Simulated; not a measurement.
# Atomic motion in the optical modes of BaO₂

BaO₂ in the orthorhombic space group Cmmm. Drawn are three of the zone-centre modes. The arrows give direction and relative size of each atom's displacement. Modes computed with LDA by linear response (a plane-wave cutoff of 420 eV and 10 × 10 × 10 k-points), at the computed lattice constants.

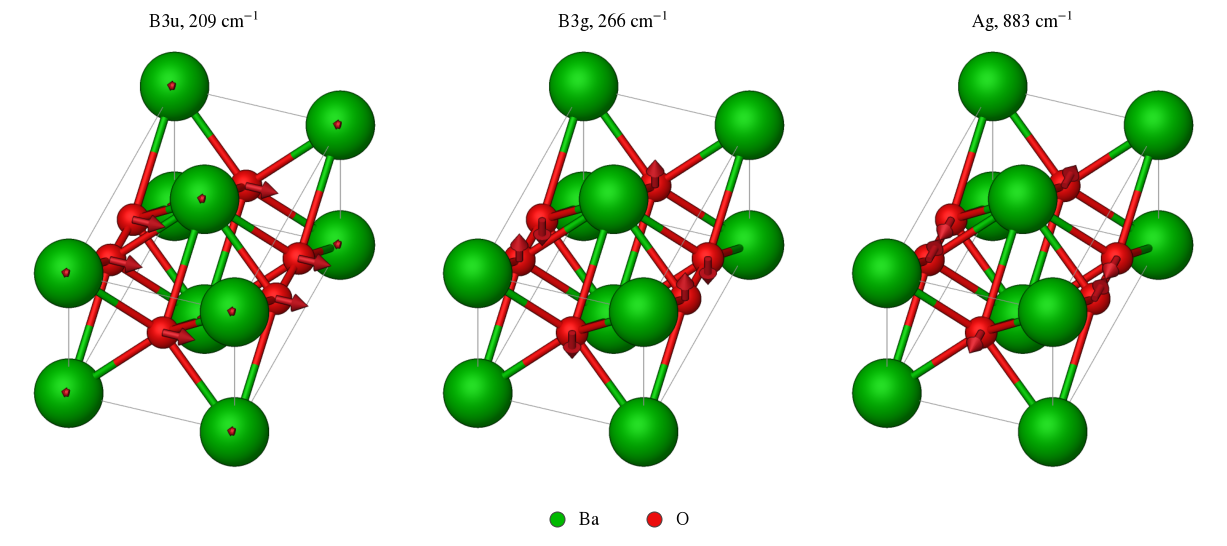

The B3u mode at 209 cm⁻¹: O has 81 % of the kinetic energy. The B3g mode at 266 cm⁻¹: only O atoms move. The Ag mode at 883 cm⁻¹: only O atoms move.

The run says nothing on whether this crystal structure is the stable one.

Run time: 17 s on 4 threads of Arm Neoverse V2, shared host (DFPT phonons, LDA, BaO2, 3 atoms, k-mesh 10×10×10, cutoff 420 eV).
